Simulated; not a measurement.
Geometry relaxation of Ti3N3Cl (part 3 of 3)

The same run, continued: Ti3N3Cl (slab, 7 atoms in the cell); DFT PBE, scalar-relativistic, plane waves, PAW, PAW set soft_1, no spin polarisation; cutoff 420 eV, 9×9×1 k-mesh, Gaussian smearing of 0.1 eV. The structure derives from an entry of the Crystallography Open Database. The input holds or restrains some coordinates.

Geometry of the input (Å; fractional positions):
```
3.0029  0.0000  0.0000
0.0000  3.0029  0.0000
0.0000  0.0000  19.7585
Ti 0.5000  0.5000  0.2024
N  0.0000  0.0000  0.2024
Ti 0.0000  0.0000  0.3072
N  0.5000  0.5000  0.3056
Ti 0.5000  0.5000  0.4077
N  0.0000  0.0000  0.4180
Cl 0.0000  0.0000  0.5060
```

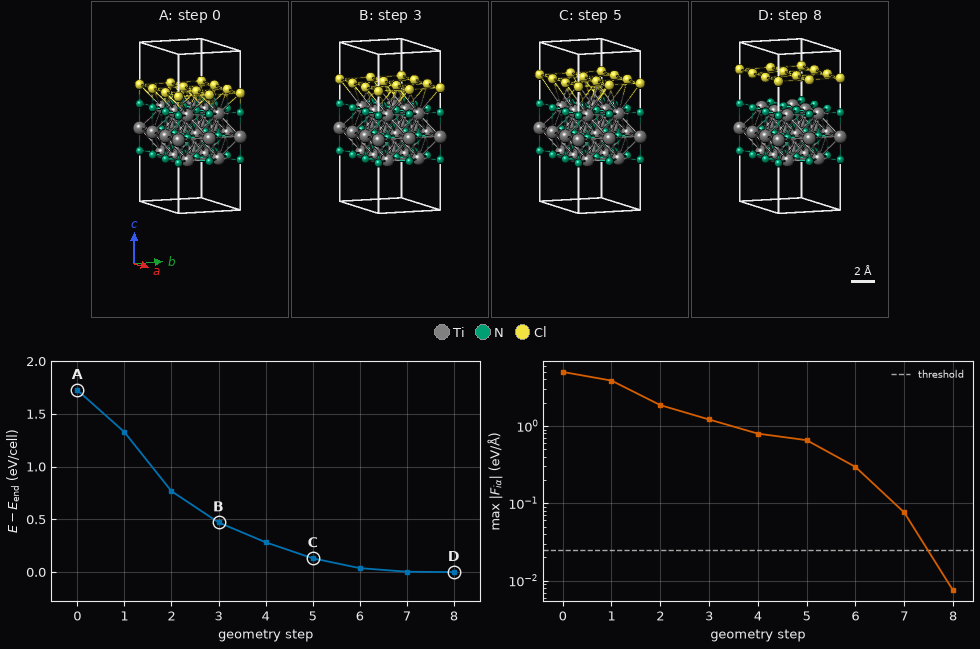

Frames of the restrained relaxation (ball-and-stick view of the 3 × 2 repeat of the cell, with the vacuum cut short, seen slightly off an axis) above the curves, on which the letters mark them (the first geometry is step 0 here and step 1 in the log).

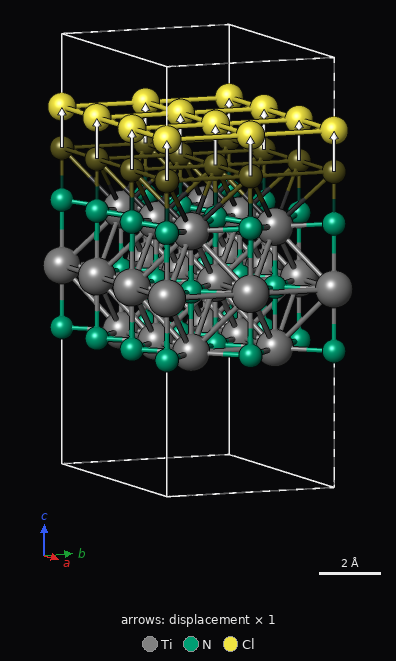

Start (faint) and end (solid) with the displacements as white arrows, at true length (ball-and-stick view of the 3 × 2 repeat of the cell, with the vacuum cut short, seen slightly off an axis). The atom that moves furthest is Cl7 (1.38 Å). N and Ti stay in place. The cell doesn't change. Among the contacts that change: N6–Cl7 1.740 → 3.116 Å, Ti5–Cl7 2.878 → 3.940 Å. Near contacts open: N6–Cl7 (1.74 → 3.12 Å), Ti5–Cl7 (2.88 → 3.94 Å). After 8 geometry steps the energy has fallen by 1.726 eV per cell of the calculation. The largest force component left free by the constraints goes from 5 to 0.0075 eV/Å. (Atoms are counted from 1 in the order of the input.)

```
SCF converged after 7 iterations
Free energy (F): -9738.976972 eV
Harris-Foulkes:  -9738.976972 eV  (|F-HF|=5.54e-8)
Internal energy: -9738.954501 eV  (E = F + TS)
E sigma→0 (E₀):  -9738.965737 eV
Entropy (-TS):   -0.022471 eV (-3.210 meV/atom)
Fermi energy:    3.279871 eV
Dipole field:    D = -0.270053 V/Å  (p = -0.265895 e·Å, saw-weighted, corrected)
Work function:   Φ+ = 7.6142 eV   Φ− = 2.2783 eV
Levels:          The Fermi level and band energies are counted from a zero that moves with the ramp; work functions are not
--- Per-component energies (eV) ---
  E_band       = -984.993987
  E_kinetic    = 1373.752067
  E_local      = -42785.184003  (includes V_loc(G=0)·N_el)
  E_nonlocal   = 315.425723
  E_hartree    = 20736.781757
  E_xc         = -634.372382
  E_vxc        = -779.157510  (∫ρ·V_xc dr)
  E_paw        = -4165.801974  (= ΣΔE_a)
  E_vpaw       = -578.804677  (= ΣTr[D̂ρ^β])
  E_aug_tail   = 0.002419  (compensation charges beyond the density's cutoff)
  E_efield     = 0.035903  (sawtooth field / dipole correction)
  E_vefield    = -4.612735  (∫n·V_field dr)
  E_ewald      = 15420.405988
  E_smearing   = -0.022471  (= −TS)
  E_closure    = -0.000000  (closes the sum)
  Σ components = -9738.976972   (vs F -9738.976972, Δ=0.00e0)
--- Forces (eV/Å), atoms counted from 1 ---
  atom   1  Ti     0.00000000     0.00000000     1.83287941
  atom   2  N     -0.00000000     0.00000000    -1.79428093
  atom   3  Ti    -0.00000000     0.00000000    -0.01858538
  atom   4  N     -0.00000000     0.00000000    -0.07845562
  atom   5  Ti     0.00000000     0.00000000     1.29656217
  atom   6  N      0.00000000     0.00000000    -1.24563985
  atom   7  Cl     0.00000000     0.00000000     0.00747687
  max |Σ_I F_I| component: 4.33e-5 eV/Å
--- Band table (eV; the first three rows and the last of 15) ---
  k-point 0: bands = ["-54.6696", "-54.5412", "-54.2925", "-31.1544", "-30.9818", "-30.7618", "-30.7618", "-30.6445", "-30.6445", "-30.4982", "-30.4683", "-30.4683", "-13.4794", "-12.2557", "-11.8293", "-11.0001", "-2.6438", "-1.4609", "-0.4009", "-0.2725", "-0.2725", "0.4762", "0.8026", "0.8026", "1.4482", "1.4482", "1.4492", "1.5406", "2.5585", "3.3109", "3.3151", "3.3151", "3.5146", "3.5146", "3.9855", "4.4607"]
  k-point 1: bands = ["-54.6655", "-54.5367", "-54.2901", "-31.1499", "-30.9897", "-30.8005", "-30.7545", "-30.6971", "-30.6370", "-30.5041", "-30.4773", "-30.4675", "-13.3346", "-12.1339", "-11.7037", "-10.9181", "-2.6793", "-1.6827", "-0.9524", "-0.6324", "-0.4643", "-0.0547", "0.3151", "0.3804", "0.8881", "1.4749", "1.5333", "2.2838", "2.9025", "3.0285", "3.3193", "3.3241", "3.5472", "3.5575", "4.4030", "4.8512"]
  k-point 2: bands = ["-54.6550", "-54.5252", "-54.2839", "-31.1471", "-31.0150", "-30.8958", "-30.7979", "-30.7361", "-30.6169", "-30.5785", "-30.4663", "-30.4583", "-12.9432", "-11.8141", "-11.3659", "-10.6983", "-2.8547", "-2.6596", "-1.3578", "-1.3529", "-1.2618", "-0.8185", "-0.5569", "-0.4916", "-0.0219", "1.5775", "1.6966", "2.6232", "3.2076", "3.4548", "3.5053", "3.6823", "3.7560", "4.0624", "4.6141", "4.9547"]
  k-point 14: bands = ["-54.6059", "-54.4740", "-54.2416", "-31.0705", "-31.0411", "-31.0304", "-30.9235", "-30.9115", "-30.8725", "-30.6802", "-30.6788", "-30.5212", "-12.5214", "-11.6674", "-11.0715", "-9.5397", "-2.7267", "-2.5658", "-1.9172", "-1.3189", "-1.2822", "-0.7068", "-0.4035", "-0.3434", "0.5686", "0.6437", "0.6864", "1.3804", "1.7917", "2.7477", "3.8264", "3.8396", "4.6573", "5.5739", "5.6485", "5.6635"]
--- Relaxed structure (9 steps of the walk, 9 accepted, 0 SCFs on fresh bases) ---
  F+E_penalty+E_count = -9738.97697223 eV   max|allowed force component| = 7.477e-3 eV/Å
  atoms:
    - { symbol: Ti, position: [0.5, 0.5, 0.20244457449999997] }
    - { symbol: N, position: [0.0, 0.0, 0.20244457449999997] }
    - { symbol: Ti, position: [0.0, 0.0, 0.30724962049999993] }
    - { symbol: N, position: [0.5, 0.5, 0.3055678855] }
    - { symbol: Ti, position: [0.5, 0.5, 0.40767764059999995] }
    - { symbol: N, position: [0.0, 0.0, 0.41797184819999994] }
    - { symbol: Cl, position: [0.0, 0.0, 0.5756562449805679] }
```

Trajectory as extended XYZ (Å, eV, eV/Å), 9 frames, from step=1 to step=9
```
7
Lattice="3.0029 0.0000 0.0000 0.0000 3.0029 0.0000 0.0000 0.0000 19.7585" Properties=species:S:1:pos:R:3:forces:R:3 step=1 energy=-9737.25081
Ti    1.5014    1.5014    4.0000    0.0000   0.0000   1.3907
N     0.0000    0.0000    4.0000    0.0000   0.0000  -0.9920
Ti    0.0000    0.0000    6.0708    0.0000   0.0000  -1.3566
N     1.5014    1.5014    6.0376    0.0000   0.0000  -0.2524
Ti    1.5014    1.5014    8.0551    0.0000   0.0000  -1.3106
N     0.0000    0.0000    8.2585    0.0000   0.0000  -2.4850
Cl    0.0000    0.0000    9.9985    0.0000   0.0000   5.0059
7
Lattice="3.0029 0.0000 0.0000 0.0000 3.0029 0.0000 0.0000 0.0000 19.7585" Properties=species:S:1:pos:R:3:forces:R:3 step=2 energy=-9737.64827
Ti    1.5014    1.5014    4.0000    0.0000   0.0000   1.3696
N     0.0000    0.0000    4.0000    0.0000   0.0000  -1.0016
Ti    0.0000    0.0000    6.0708    0.0000   0.0000  -1.2685
N     1.5014    1.5014    6.0376    0.0000   0.0000  -0.3115
Ti    1.5014    1.5014    8.0551    0.0000   0.0000  -0.5669
N     0.0000    0.0000    8.2585    0.0000   0.0000  -2.0898
Cl    0.0000    0.0000   10.0884    0.0000   0.0000   3.8668
7
Lattice="3.0029 0.0000 0.0000 0.0000 3.0029 0.0000 0.0000 0.0000 19.7585" Properties=species:S:1:pos:R:3:forces:R:3 step=3 energy=-9738.20912
Ti    1.5014    1.5014    4.0000    0.0000   0.0000   1.4085
N     0.0000    0.0000    4.0000    0.0000   0.0000  -1.1225
Ti    0.0000    0.0000    6.0708    0.0000   0.0000  -0.9342
N     1.5014    1.5014    6.0376    0.0000   0.0000  -0.3916
Ti    1.5014    1.5014    8.0551    0.0000   0.0000   0.8643
N     0.0000    0.0000    8.2585    0.0000   0.0000  -1.6869
Cl    0.0000    0.0000   10.2884    0.0000   0.0000   1.8627
7
Lattice="3.0029 0.0000 0.0000 0.0000 3.0029 0.0000 0.0000 0.0000 19.7585" Properties=species:S:1:pos:R:3:forces:R:3 step=4 energy=-9738.50580
Ti    1.5014    1.5014    4.0000    0.0000   0.0000   1.6101
N     0.0000    0.0000    4.0000    0.0000   0.0000  -1.4006
Ti    0.0000    0.0000    6.0708    0.0000   0.0000  -0.5702
N     1.5014    1.5014    6.0376    0.0000   0.0000  -0.3632
Ti    1.5014    1.5014    8.0551    0.0000   0.0000   1.3669
N     0.0000    0.0000    8.2585    0.0000   0.0000  -1.8572
Cl    0.0000    0.0000   10.4884    0.0000   0.0000   1.2134
7
Lattice="3.0029 0.0000 0.0000 0.0000 3.0029 0.0000 0.0000 0.0000 19.7585" Properties=species:S:1:pos:R:3:forces:R:3 step=5 energy=-9738.69371
Ti    1.5014    1.5014    4.0000    0.0000   0.0000   1.7316
N     0.0000    0.0000    4.0000    0.0000   0.0000  -1.6044
Ti    0.0000    0.0000    6.0708    0.0000   0.0000  -0.3249
N     1.5014    1.5014    6.0376    0.0000   0.0000  -0.2706
Ti    1.5014    1.5014    8.0551    0.0000   0.0000   1.5426
N     0.0000    0.0000    8.2585    0.0000   0.0000  -1.8720
Cl    0.0000    0.0000   10.6884    0.0000   0.0000   0.7966
7
Lattice="3.0029 0.0000 0.0000 0.0000 3.0029 0.0000 0.0000 0.0000 19.7585" Properties=species:S:1:pos:R:3:forces:R:3 step=6 energy=-9738.84597
Ti    1.5014    1.5014    4.0000    0.0000   0.0000   1.7756
N     0.0000    0.0000    4.0000    0.0000   0.0000  -1.7298
Ti    0.0000    0.0000    6.0708    0.0000   0.0000  -0.1660
N     1.5014    1.5014    6.0376    0.0000   0.0000  -0.1829
Ti    1.5014    1.5014    8.0551    0.0000   0.0000   1.5692
N     0.0000    0.0000    8.2585    0.0000   0.0000  -1.9214
Cl    0.0000    0.0000   10.8884    0.0000   0.0000   0.6554
7
Lattice="3.0029 0.0000 0.0000 0.0000 3.0029 0.0000 0.0000 0.0000 19.7585" Properties=species:S:1:pos:R:3:forces:R:3 step=7 energy=-9738.93918
Ti    1.5014    1.5014    4.0000    0.0000   0.0000   1.8162
N     0.0000    0.0000    4.0000    0.0000   0.0000  -1.7794
Ti    0.0000    0.0000    6.0708    0.0000   0.0000  -0.0781
N     1.5014    1.5014    6.0376    0.0000   0.0000  -0.1254
Ti    1.5014    1.5014    8.0551    0.0000   0.0000   1.4709
N     0.0000    0.0000    8.2585    0.0000   0.0000  -1.5999
Cl    0.0000    0.0000   11.0884    0.0000   0.0000   0.2955
7
Lattice="3.0029 0.0000 0.0000 0.0000 3.0029 0.0000 0.0000 0.0000 19.7585" Properties=species:S:1:pos:R:3:forces:R:3 step=8 energy=-9738.97327
Ti    1.5014    1.5014    4.0000    0.0000   0.0000   1.8293
N     0.0000    0.0000    4.0000    0.0000   0.0000  -1.7925
Ti    0.0000    0.0000    6.0708    0.0000   0.0000  -0.0325
N     1.5014    1.5014    6.0376    0.0000   0.0000  -0.0908
Ti    1.5014    1.5014    8.0551    0.0000   0.0000   1.3550
N     0.0000    0.0000    8.2585    0.0000   0.0000  -1.3446
Cl    0.0000    0.0000   11.2818    0.0000   0.0000   0.0761
7
Lattice="3.0029 0.0000 0.0000 0.0000 3.0029 0.0000 0.0000 0.0000 19.7585" Properties=species:S:1:pos:R:3:forces:R:3 step=9 energy=-9738.97697
Ti    1.5014    1.5014    4.0000    0.0000   0.0000   1.8329
N     0.0000    0.0000    4.0000    0.0000   0.0000  -1.7943
Ti    0.0000    0.0000    6.0708    0.0000   0.0000  -0.0186
N     1.5014    1.5014    6.0376    0.0000   0.0000  -0.0785
Ti    1.5014    1.5014    8.0551    0.0000   0.0000   1.2966
N     0.0000    0.0000    8.2585    0.0000   0.0000  -1.2456
Cl    0.0000    0.0000   11.3741    0.0000   0.0000   0.0075
```

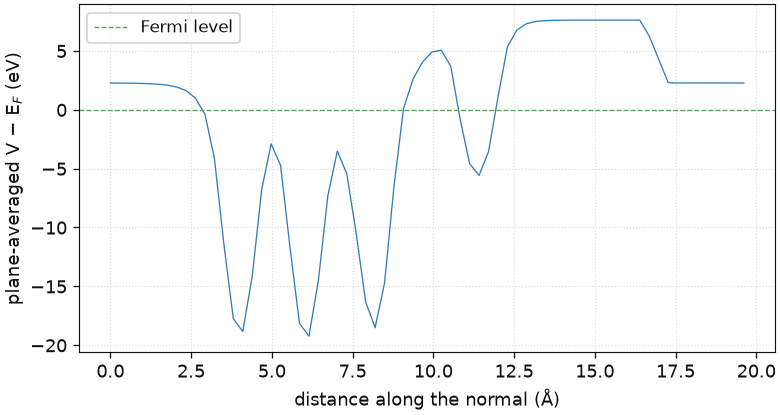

Plane average of the electrostatic potential energy of an electron across the cell, from the Fermi level. The vacuum level lies 7.61 eV above the Fermi level on the upper side and 2.28 eV on the lower.

Key numbers

```csv
quantity,value
outcome,converged under the restraints of the input
electrons treated,58
free energy,−9738.9770 eV
"work function, top face",7.61 eV
"work function, bottom face",2.28 eV
Fermi energy,3.280 eV
gap on the k-point mesh,none (metallic)
final volume,178.17 Å³
work function (upper face),7.61 eV
"largest force (length of the vector) at the end, held atoms and coordinates included",1.833 eV/Å
wall time,33 s (CPU time 64 s)
peak memory,0.52 GiB
```
